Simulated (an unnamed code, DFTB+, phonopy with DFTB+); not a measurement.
System: AgI (Iodargyrite), space group P6_3mc.

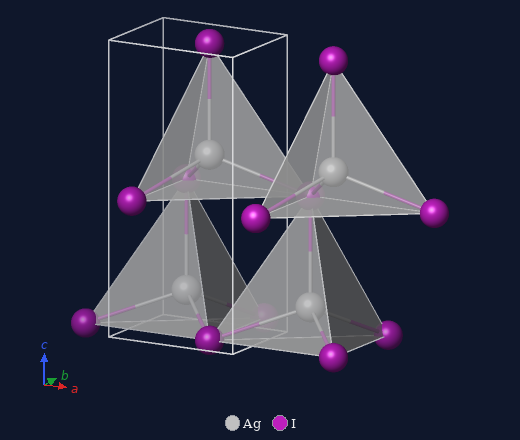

The structure (silver light grey, iodine pink). 2×1×1 cells are drawn. Some periodic images of atoms are drawn too.

```
Ag I
1.0
     4.68516    0.00000    0.00000
    -2.34258    4.05746    0.00000
     0.00000    0.00000    7.66311
Ag I
2 2
Direct
  0.66667 0.33333 0.62762
  0.33333 0.66667 0.12762
  0.66667 0.33333 0.00238
  0.33333 0.66667 0.50238
```

Computed with the unnamed code: DFT PBE, scalar-relativistic, plane waves, PAW. Settings: cutoff 420 eV, 6×6×4 k-mesh, fixed occupations, 3×3×2 q-mesh.

The database entry behind the starting cell is an old determination (1935), so it need not match the best structure at ambient conditions.

Predict the static dielectric tensor (ions relaxed, fixed cell).

With one main axis (hexagonal system), two principal values must be equal and the third, along that axis, is free. Polar modes add to the electronic screening, so the static value lies above ε∞ (5.05 on average), here by 2.26. The principal values of the static dielectric tensor (ions relaxed, fixed cell) are 7.22, 7.22 and 7.49.

Static dielectric tensor (ions relaxed, fixed cell):

```
7.22 0.00 0.00
0.00 7.22 0.00
0.00 0.00 7.49
```

The run (unnamed code, DFPT phonons, PBE, AgI, 4 atoms, k-mesh 6×6×4, cutoff 420 eV, q-mesh 3×3×2) took 9 min on 2 threads of Intel Xeon 6975P-C (Granite Rapids), shared host.

[Host names and launcher messages were left out of these logs when they were recorded.]

[Logs are printed without paths, hosts, clocks, repeated set-up lines and the standing remarks that a program may print on its own settings, such as how far it seeks lower states.]

[Hosts, paths, dates, database ids (printed as entryN), source tags and the programs' standing remarks are cut or masked in the printed files.]
